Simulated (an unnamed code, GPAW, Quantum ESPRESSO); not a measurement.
# Bands by layer and vacuum level of the (100) face of CsCl-type TiAl (6-atom slab), part 5 of 7

Wanted: the bands by layer, the work function or ionisation potential, and valence spectra of the (100) face of CsCl-type TiAl (6-atom slab).

unnamed code, Quantum ESPRESSO 7.5 and GPAW 26.7.0; DFT, LDA, plane-wave PAW, default files, scalar-relativistic (the session's first sound run).

So far, work function, upper face (eV): step 3 (relaxing the atoms, LDA) 4.16; step 4 (layer-resolved bands, DOS and potential, LDA) 4.16; step 6 (Quantum ESPRESSO: planar potential) 4.17.

## (7) Projected DOS and spectra

Level of this step: DFT, LDA, plane waves, ultrasoft GBRV pseudopotentials, scalar-relativistic (Quantum ESPRESSO).

projwfc.x splits the states by atom and shell, which the spectra need, since each shell has its own cross section.

projwfc.in

```
&projwfc
  prefix = 'pes'
  outdir = './tmp'
  filpdos = 'pes'
  ngauss = 0
  degauss = 0.01102
  DeltaE = 0.05
  Emin = -27.21
  Emax = 14.79
/
```

Launch:

```console
$ OMP_NUM_THREADS=1 mpirun -n 8 projwfc.x -in projwfc.in > projwfc.out
```

Log:

```text
[banner, memory and clock lines left out]
Program PROJWFC v.7.5 starts

          URL

     ./tmp/pes.save/

     IMPORTANT: XC functional enforced from input :
     Exchange-correlation= PZ
                           (   1   1   0   0   0   0   0)
     Any further DFT definition will be discarded
     Please, verify this is what you really want

     Check: negative core charge=   -0.000002

     negative rho (up, down):  5.412E-03 0.000E+00

     Adding external electric field

     Computed dipole along edir(3) :
        Dipole               -0.0774 Ry au,         -0.1969 Debye
        Dipole field         -0.0007 Ry au,

        Potential amp.        0.0518 Ry
        Total length         39.8161 bohr

     Gaussian broadening (read from input): ngauss,degauss=   0    0.011020

     Calling projwave ....
     one sub-group per band group will be used

     linear algebra parallelized on   4 procs

  Problem Sizes
  natomwfc =           42
  nx       =           21
  nbnd     =           31
  nkstot   =           74
  npwx     =          820
  nkb      =           81

     Atomic states used for projection
     (read from pseudopotential files):

     state #   1: atom   1 (Ti ), wfc  1 (l=0 m= 1)
     state #   2: atom   1 (Ti ), wfc  2 (l=1 m= 1)
     state #   3: atom   1 (Ti ), wfc  2 (l=1 m= 2)
     state #   4: atom   1 (Ti ), wfc  2 (l=1 m= 3)
     state #   5: atom   1 (Ti ), wfc  3 (l=0 m= 1)
     state #   6: atom   1 (Ti ), wfc  4 (l=2 m= 1)
     state #   7: atom   1 (Ti ), wfc  4 (l=2 m= 2)
     state #   8: atom   1 (Ti ), wfc  4 (l=2 m= 3)
     state #   9: atom   1 (Ti ), wfc  4 (l=2 m= 4)
     state #  10: atom   1 (Ti ), wfc  4 (l=2 m= 5)
     state #  11: atom   2 (Al ), wfc  1 (l=0 m= 1)
     state #  12: atom   2 (Al ), wfc  2 (l=1 m= 1)
     state #  13: atom   2 (Al ), wfc  2 (l=1 m= 2)
     state #  14: atom   2 (Al ), wfc  2 (l=1 m= 3)
     state #  15: atom   3 (Ti ), wfc  1 (l=0 m= 1)
     state #  16: atom   3 (Ti ), wfc  2 (l=1 m= 1)
     state #  17: atom   3 (Ti ), wfc  2 (l=1 m= 2)
     state #  18: atom   3 (Ti ), wfc  2 (l=1 m= 3)
     state #  19: atom   3 (Ti ), wfc  3 (l=0 m= 1)
     state #  20: atom   3 (Ti ), wfc  4 (l=2 m= 1)
[...]
state #  25: atom   4 (Al ), wfc  1 (l=0 m= 1)
     state #  26: atom   4 (Al ), wfc  2 (l=1 m= 1)
     state #  27: atom   4 (Al ), wfc  2 (l=1 m= 2)
     state #  28: atom   4 (Al ), wfc  2 (l=1 m= 3)
[...]
state #  31: atom   5 (Ti ), wfc  2 (l=1 m= 2)
     state #  32: atom   5 (Ti ), wfc  2 (l=1 m= 3)
     state #  33: atom   5 (Ti ), wfc  3 (l=0 m= 1)
     state #  34: atom   5 (Ti ), wfc  4 (l=2 m= 1)
     state #  35: atom   5 (Ti ), wfc  4 (l=2 m= 2)
     state #  36: atom   5 (Ti ), wfc  4 (l=2 m= 3)
     state #  37: atom   5 (Ti ), wfc  4 (l=2 m= 4)
     state #  38: atom   5 (Ti ), wfc  4 (l=2 m= 5)
     state #  39: atom   6 (Al ), wfc  1 (l=0 m= 1)
     state #  40: atom   6 (Al ), wfc  2 (l=1 m= 1)
     state #  41: atom   6 (Al ), wfc  2 (l=1 m= 2)
     state #  42: atom   6 (Al ), wfc  2 (l=1 m= 3)

 k =   0.0000000000  0.0000000000  0.0000000000
==== e(   1) =   -53.67402 eV ====
     psi = 0.947*[#   1]+0.036*[#  12]+0.012*[#  11]+0.002*[#  19]+0.001*[#  15]
          +0.001*[#  26]
    |psi|^2 = 1.000
==== e(   2) =   -53.58204 eV ====
     psi = 0.931*[#  29]+0.028*[#  26]+0.022*[#  40]+0.009*[#  39]+0.007*[#  25]
          +0.001*[#  19]
    |psi|^2 = 1.000
==== e(   3) =   -53.33013 eV ====
     psi = 0.921*[#  15]+0.029*[#  12]+0.029*[#  26]+0.008*[#  25]+0.007*[#  11]
          +0.002*[#   5]+0.001*[#  33]
    |psi|^2 = 1.000
==== e(   4) =   -30.32662 eV ====
     psi = 0.918*[#   2]+0.051*[#  16]+0.020*[#  30]+0.008*[#  11]
    |psi|^2 = 0.999
==== e(   5) =   -30.24769 eV ====
     psi = 0.941*[#  30]+0.030*[#   2]+0.013*[#  16]+0.006*[#  25]+0.006*[#  39]

    |psi|^2 = 0.999
==== e(   6) =   -30.14798 eV ====
     psi = 0.620*[#   3]+0.375*[#   4]+0.003*[#  13]+0.002*[#  14]
    |psi|^2 = 0.999
==== e(   7) =   -30.14798 eV ====
     psi = 0.620*[#   4]+0.375*[#   3]+0.003*[#  14]+0.002*[#  13]
    |psi|^2 = 0.999
==== e(   8) =   -30.05998 eV ====
     psi = 0.531*[#  31]+0.462*[#  32]+0.002*[#  27]+0.001*[#  28]+0.001*[#  41]
          +0.001*[#  42]
    |psi|^2 = 0.999
==== e(   9) =   -30.05998 eV ====
     psi = 0.531*[#  32]+0.462*[#  31]+0.002*[#  28]+0.001*[#  27]+0.001*[#  42]
          +0.001*[#  41]
    |psi|^2 = 0.999
==== e(  10) =   -29.89572 eV ====
     psi = 0.919*[#  16]+0.044*[#   2]+0.024*[#  30]+0.004*[#  25]+0.003*[#  11]
          +0.001*[#   5]+0.001*[#  26]+0.001*[#  12]
    |psi|^2 = 0.999
==== e(  11) =   -29.86964 eV ====
     psi = 0.865*[#  17]+0.126*[#  18]+0.003*[#  13]+0.003*[#  27]+0.001*[#   3]

    |psi|^2 = 0.999
==== e(  12) =   -29.86964 eV ====
     psi = 0.865*[#  18]+0.126*[#  17]+0.003*[#  14]+0.003*[#  28]+0.001*[#   4]

    |psi|^2 = 0.999
==== e(  13) =    -6.17751 eV ====
     psi = 0.264*[#  25]+0.239*[#  19]+0.156*[#  33]+0.148*[#  11]+0.060*[#  39]
          +0.047*[#   5]+0.027*[#  12]+0.019*[#  15]+0.019*[#  40]+0.010*[#  29]
          +0.002*[#  26]+0.002*[#   1]+0.001*[#   2]
    |psi|^2 = 0.997
==== e(  14) =    -5.08124 eV ====
     psi = 0.248*[#  39]+0.237*[#  11]+0.168*[#  33]+0.135*[#  26]+0.093*[#   5]
          +0.048*[#  19]+0.025*[#  25]+0.014*[#  29]+0.007*[#  40]+0.006*[#   1]
          +0.006*[#  15]+0.003*[#  16]+0.002*[#   2]+0.001*[#  12]+0.001*[#  34]

    |psi|^2 = 0.997
==== e(  15) =    -3.68316 eV ====
     psi = 0.355*[#  39]+0.240*[#  25]+0.152*[#  11]+0.096*[#   5]+0.073*[#  12]
          +0.019*[#  40]+0.016*[#  19]+0.011*[#  26]+0.008*[#   1]+0.007*[#  30]
          +0.005*[#  16]+0.004*[#  33]+0.003*[#  15]+0.002*[#   6]+0.002*[#  20]

    |psi|^2 = 0.993
==== e(  16) =    -1.47854 eV ====
     psi = 0.236*[#  12]+0.168*[#  26]+0.138*[#  39]+0.114*[#  40]+0.103*[#   5]
          +0.064*[#  20]+0.034*[#  34]+0.030*[#  19]+0.029*[#  25]+0.024*[#   6]
          +0.021*[#  33]+0.012*[#  15]+0.009*[#   1]+0.008*[#  29]+0.002*[#  11]
          +0.001*[#  30]
    |psi|^2 = 0.993
[...]
psi = 0.217*[#  40]+0.216*[#  34]+0.128*[#  12]+0.117*[#  25]+0.076*[#  11]
          +0.063*[#   6]+0.059*[#   5]+0.034*[#  26]+0.016*[#  20]+0.011*[#  39]
          +0.005*[#  29]+0.003*[#  16]+0.003*[#   1]+0.003*[#  33]
[...]
psi = 0.412*[#  20]+0.211*[#   6]+0.075*[#  34]+0.058*[#   5]+0.044*[#  26]
          +0.043*[#  11]+0.030*[#  40]+0.004*[#  39]+0.003*[#  12]+0.003*[#  19]
          +0.001*[#   2]
[...]
psi = 0.506*[#  23]+0.218*[#  37]+0.157*[#   9]
[...]
psi = 0.994*[#  17]+0.002*[#  13]+0.002*[#  27]+0.001*[#   3]
[...]
+0.003*[#  18]+0.002*[#  39]+0.002*[#  32]+0.001*[#   6]
[...]
k =   0.0000000000  0.3333333333  0.0000000000
[...]
psi = 0.957*[#   1]+0.030*[#  14]+0.010*[#  12]+0.002*[#  11]
[...]
psi = 0.997*[#   3]+0.001*[#  13]
[...]
psi = 0.997*[#  31]
[...]
psi = 0.996*[#  17]+0.001*[#   3]
[...]
k =   0.0000000000  0.4166666667  0.0000000000
[...]
psi = 0.962*[#   1]+0.033*[#  14]+0.003*[#  12]+0.001*[#   5]
[...]
psi = 0.998*[#   3]
[...]
psi = 0.998*[#  31]
[...]
psi = 0.997*[#  17]
[...]
k =   0.0000000000 -0.5000000000  0.0000000000
[...]
psi = 0.964*[#   1]+0.034*[#  14]+0.001*[#   5]
[...]
psi = 0.950*[#  29]+0.025*[#  28]+0.021*[#  42]+0.003*[#  33]
[...]
psi = 0.977*[#   4]+0.011*[#  12]+0.008*[#  11]+0.002*[#  18]
[...]
psi = 0.925*[#   2]+0.045*[#  16]+0.016*[#  30]+0.010*[#  14]
[...]
psi = 0.998*[#   3]
[...]
psi = 0.998*[#  31]
[...]
psi = 0.997*[#  17]
[...]
psi = 0.466*[#  21]+0.245*[#  35]+0.238*[#   7]
[...]
psi = 0.573*[#  35]+0.378*[#   7]+0.012*[#  21]
[...]
k =   0.0833333333  0.0000000000  0.0000000000
[...]
psi = 0.993*[#   3]+0.003*[#  13]+0.001*[#  17]
[...]
psi = 0.994*[#   4]+0.004*[#  14]
[...]
psi = 0.992*[#  31]+0.002*[#  27]+0.002*[#  41]
[...]
psi = 0.993*[#  32]+0.003*[#  28]+0.003*[#  42]
[...]
psi = 0.990*[#  17]+0.002*[#  13]+0.002*[#  27]+0.001*[#   3]
[...]
psi = 0.991*[#  18]+0.003*[#  14]+0.003*[#  28]+0.001*[#   4]
[...]
k =   0.0833333333  0.0833333333  0.0000000000
[...]
psi = 0.497*[#   3]+0.496*[#   4]+0.001*[#  12]
[...]
psi = 0.497*[#   4]+0.497*[#   3]+0.002*[#  13]+0.002*[#  14]
[...]
psi = 0.496*[#  31]+0.496*[#  32]+0.001*[#  26]
[...]
psi = 0.495*[#  17]+0.494*[#  18]+0.001*[#  12]+0.001*[#  26]
[...]
k =   0.0833333333  0.1666666667  0.0000000000
[...]
psi = 0.993*[#   3]+0.003*[#  13]+0.001*[#  17]
[...]
psi = 0.992*[#  31]+0.002*[#  27]+0.002*[#  41]
[...]
psi = 0.990*[#  17]+0.002*[#  13]+0.002*[#  27]+0.001*[#   3]
[...]
k =   0.0833333333  0.2500000000  0.0000000000
[...]
psi = 0.995*[#   3]+0.002*[#  13]+0.001*[#  17]
[...]
psi = 0.994*[#  31]+0.001*[#  27]+0.001*[#  41]
[...]
psi = 0.992*[#  17]+0.001*[#  13]+0.001*[#  27]+0.001*[#   3]
[...]
k =   0.0833333333  0.3333333333  0.0000000000
[...]
psi = 0.996*[#   3]+0.001*[#  17]
[...]
psi = 0.996*[#  31]
[...]
psi = 0.994*[#  17]+0.001*[#   3]
[...]
+0.002*[#  24]+0.002*[#  26]+0.0
[... cut ...]
[...]
+0.003*[#  25]+0.003*[#  35]+0.003*[#  36]+0.001*[#  20]
[...]
+0.035*[#   8]+0.027*[#  41]+0.027*[#  42]
[...]
+0.003*[#  11]+0.002*[#  26]
[...]
+0.003*[#  14]+0.002*[#  41]+0.002*[#  42]
[...]
k =   0.4166666667 -0.3333333333  0.0000000000
[...]
psi = 0.983*[#   1]+0.009*[#  13]+0.003*[#   5]+0.002*[#  14]
[...]
+0.001*[#  42]
[...]
+0.002*[#  28]
[...]
+0.003*[#   4]+0.001*[#  14]
[...]
+0.001*[#  11]
[...]
psi = 0.984*[#   4]+0.008*[#  13]+0.003*[#   2]+0.001*[#  18]
[...]
+0.001*[#  17]
[...]
psi = 0.984*[#  32]+0.006*[#  27]+0.005*[#  41]+0.001*[#  18]
[...]
+0.002*[#   3]+0.002*[#  31]
[...]
+0.002*[#  36]+0.001*[#  29]+0.001*[#  32]
[...]
+0.001*[#  32]+0.001*[#   1]
[...]
+0.001*[#  30]
[...]
+0.002*[#   1]+0.002*[#  29]+0.002*[#   4]+0.002*[#  40]
[...]
+0.001*[#  32]+0.001*[#  40]+0.001*[#   1]+0.001*[#  10]
[...]
+0.002*[#   9]+0.001*[#  11]+0.001*[#  22]+0.001*[#  25]
[...]
+0.001*[#  29]+0.001*[#  32]+0.001*[#  39]
[...]
+0.002*[#  23]+0.002*[#  20]+0.002*[#  42]+0.001*[#  24]
[...]
+0.002*[#  20]
[...]
+0.001*[#  40]+0.001*[#  39]
[...]
+0.001*[#   5]+0.001*[#  18]+0.001*[#  27]
[...]
+0.001*[#   5]+0.001*[#  10]
[...]
+0.003*[#  40]+0.002*[#  13]+0.002*[#  33]+0.001*[#  21]
[...]
+0.008*[#  14]+0.008*[#   9]+0.008*[#  21]+0.006*[#  12]+0.005*[#  13]
          +0.006*[#  38]+0.002*[#  24]+0.002*[#  35]+0.002*[#   8]+0.002*[#  11]
          +0.002*[#  30]+0.002*[#  23]
[...]
+0.041*[#  21]+0.040*[#  24]+0.039*[#  20]+0.035*[#   5]+0.020*[#  14]
          +0.018*[#  28]+0.008*[#  19]+0.006*[#  35]+0.005*[#  26]+0.004*[#  34]
          +0.004*[#  38]+0.003*[#  42]+0.003*[#  37]+0.003*[#   7]+0.002*[#   3]
          +0.002*[#  25]+0.002*[#   8]+0.002*[#  13]
[...]
k =   0.4166666667 -0.2500000000  0.0000000000
[...]
+0.001*[#  40]+0.001*[#  26]+0.001*[#  42]
[...]
+0.001*[#  12]+0.001*[#  14]+0.001*[#  26]+0.001*[#  28]
[...]
+0.001*[#  14]
[...]
psi = 0.955*[#   3]+0.025*[#   2]+0.007*[#  14]+0.005*[#  12]+0.002*[#  11]
          +0.002*[#  17]+0.001*[#  16]
    |psi|^2 = 0.999
==== e(   6) =   -30.21868 eV ====
     psi = 0.952*[#  30]+0.023*[#   2]+0.013*[#  16]+0.004*[#  27]+0.003*[#  41]
          +0.002*[#   4]
    |psi|^2 = 0.999
==== e(   7) =   -30.21374 eV ====
     psi = 0.988*[#   4]+0.005*[#  13]+0.001*[#   2]+0.001*[#  30]+0.001*[#  18]

    |psi|^2 = 0.999
==== e(   8) =   -30.20873 eV ====
     psi = 0.976*[#  31]+0.005*[#  28]+0.005*[#  42]+0.004*[#  40]+0.004*[#  26]
          +0.002*[#  25]+0.001*[#  39]+0.001*[#  17]
    |psi|^2 = 0.999
==== e(   9) =   -30.12794 eV ====
     psi = 0.989*[#  32]+0.004*[#  27]+0.003*[#  41]
    |psi|^2 = 0.999
==== e(  10) =   -30.02341 eV ====
     psi = 0.972*[#  17]+0.005*[#  14]+0.005*[#  28]+0.005*[#  12]+0.005*[#  26]
          +0.002*[#   3]+0.002*[#  31]+0.002*[#  11]+0.002*[#  25]
    |psi|^2 = 0.999
==== e(  11) =   -29.93965 eV ====
     psi = 0.986*[#  18]+0.004*[#  13]+0.004*[#  27]+0.002*[#   4]+0.001*[#  32]

    |psi|^2 = 0.999
==== e(  12) =   -29.86861 eV ====
     psi = 0.931*[#  16]+0.039*[#   2]+0.022*[#  30]+0.003*[#  27]+0.002*[#  13]

    |psi|^2 = 0.999
==== e(  13) =    -3.10262 eV ====
     psi = 0.296*[#  25]+0.178*[#  11]+0.078*[#  28]+0.064*[#  27]+0.047*[#  24]
          +0.046*[#  14]+0.039*[#  19]+0.039*[#  39]+0.037*[#  13]+0.024*[#  12]
          +0.022*[#  38]+0.021*[#  33]+0.020*[#  40]+0.009*[#  17]+0.009*[#  42]
          +0.009*[#   7]+0.008*[#  41]+0.007*[#   5]+0.007*[#  35]+0.006*[#  10]
          +0.006*[#  15]+0.005*[#  26]+0.004*[#  31]+0.003*[#  29]+0
```

This step gave:

```
share of occupied states in no projected shell : 0.0288 of the occupied states in the window
DOS at the Fermi level                         : 7.724 states/eV/cell
```

The DOS has structure finer than the step of the table below, so its rows give means over 1 eV, whole bins alone (the curve runs from -10.8 to 1.03 eV). Peaks (eV: height): total -2.3: 6.12, 0.7: 12.6; Ti 3d 0.7: 9.39; Al 3p -2.3: 3.12, 0.7: 1.74; Al 3s -7.0: 0.507, -5.8: 1.17, -2.3: 0.352, 0.7: 0.382; Ti 4s -3.3: 0.296, -2.3: 0.345, -0.2: 0.545, 0.2: 0.544.

* holds the states left over by the projection beside any projected weight of its own. The DOS by E, zero at the Fermi level; means over each step; values in states/eV/cell:

```tsv
E (eV)	total	Ti 3d	Al 3p	Al 3s	Ti 4s	Ti 4p*
-10	0	0	0	0	0	0
-9	0.188	2.8e-4	0.0215	0.0853	0.0799	0.00137
-8	0.581	0.00401	0.125	0.260	0.185	0.00717
-7	0.964	0.0230	0.271	0.447	0.206	0.0168
-6	1.84	0.127	0.478	1.02	0.171	0.0403
-5	1.79	0.323	0.479	0.891	0.0718	0.0284
-4	1.46	0.286	0.656	0.344	0.152	0.0178
-3	2.50	0.653	1.37	0.179	0.249	0.0496
-2	4.64	1.78	2.30	0.215	0.196	0.146
-1	4.12	2.50	1.14	0.0729	0.158	0.248
0	7.19	5.46	0.709	0.119	0.439	0.464
```

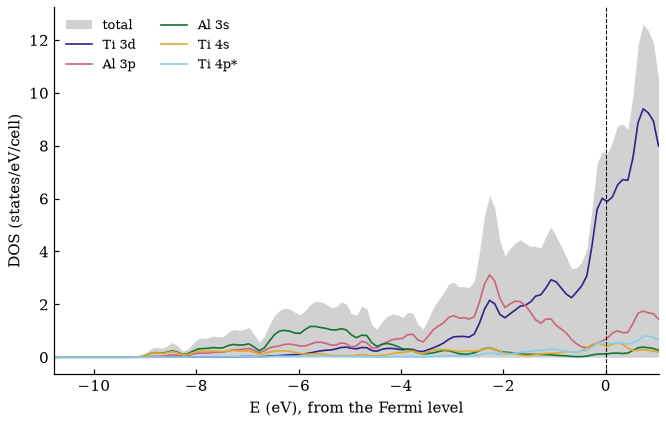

DOS, plotted against E.

Maxima picked by a test of local sharpness, so broad peaks and shoulders can be missing; peaks within 0.45 eV of a curve's cut are left out. Valence peaks, by row:

```tsv
photon energy (eV)	binding energy (eV)	height (% of the maximum within 13 eV)	main shell	its share (%)
21.2	5.146	10.54	Ti 3d	73.22
21.2	4.146	8.977	Ti 3d	82.32
21.2	2.246	43.06	Ti 3d	94.52
21.2	1.046	61.88	Ti 3d	98.01
21.2	0.1957	100	Ti 3d	98.61
150	5.146	12.14	Ti 3d	57.67
150	2.246	45.2	Ti 3d	83.15
150	1.046	60.29	Ti 3d	93.64
150	0.1957	100	Ti 3d	97.12
1487	8.446	25.76	Al 3s	63.25
1487	7.096	52.6	Al 3s	72.17
1487	6.196	89.98	Al 3s	82.03
1487	5.646	100	Al 3s	85.82
1487	4.246	52.43	Al 3s	69.99
1487	3.046	52.33	Al 3s	33.56
1487	2.246	81.02	Ti 3d	31.37
1487	1.046	64.87	Ti 3d	58.02
1487	0.1957	94.1	Ti 3d	61.51
5950	8.446	30.33	Al 3s	54.52
5950	7.096	57.89	Al 3s	66.67
5950	6.246	93.96	Al 3s	80.04
5950	5.696	100	Al 3s	87.62
5950	4.246	50.4	Al 3s	76.57
5950	3.146	44.21	Ti 4s	50.81
5950	2.296	53.6	Ti 4s	44.99
5950	0.1957	47.27	Ti 4s	69.97
9252	8.446	31.78	Al 3s	51.43
9252	7.096	59.6	Al 3s	64.06
9252	6.246	95.03	Al 3s	78.39
9252	5.696	100	Al 3s	86.76
9252	4.246	50.89	Al 3s	75.52
9252	3.146	45.49	Ti 4s	55.27
9252	2.296	53.49	Ti 4s	50.44
9252	0.1957	47.36	Ti 4s	77.6
```

Spectra as before, but with a recipe of its own (widths, and in some runs the light), which changes peak heights and what is resolved: Gaussian 0.15 eV, Lorentzian 0.2 eV plus 0 times the binding energy, linear light, analyser at 30°, emission 0° from the normal, Fermi edge at 300 K; some photon energies differ too.

[end of part 5 of 7]

[Logs are printed without paths, hosts, clocks, repeated set-up lines and the standing remarks that a program may print on its own settings, such as how far it seeks lower states.]

[Hosts, paths, dates, database ids (printed as entryN), source tags and the programs' standing remarks are cut or masked in the printed files.]

[Maps of the electrostatic potential energy from the unnamed code leave out the sawtooth potential of an applied field or a dipole correction, so their vacuum need not be flat; work functions include it.]
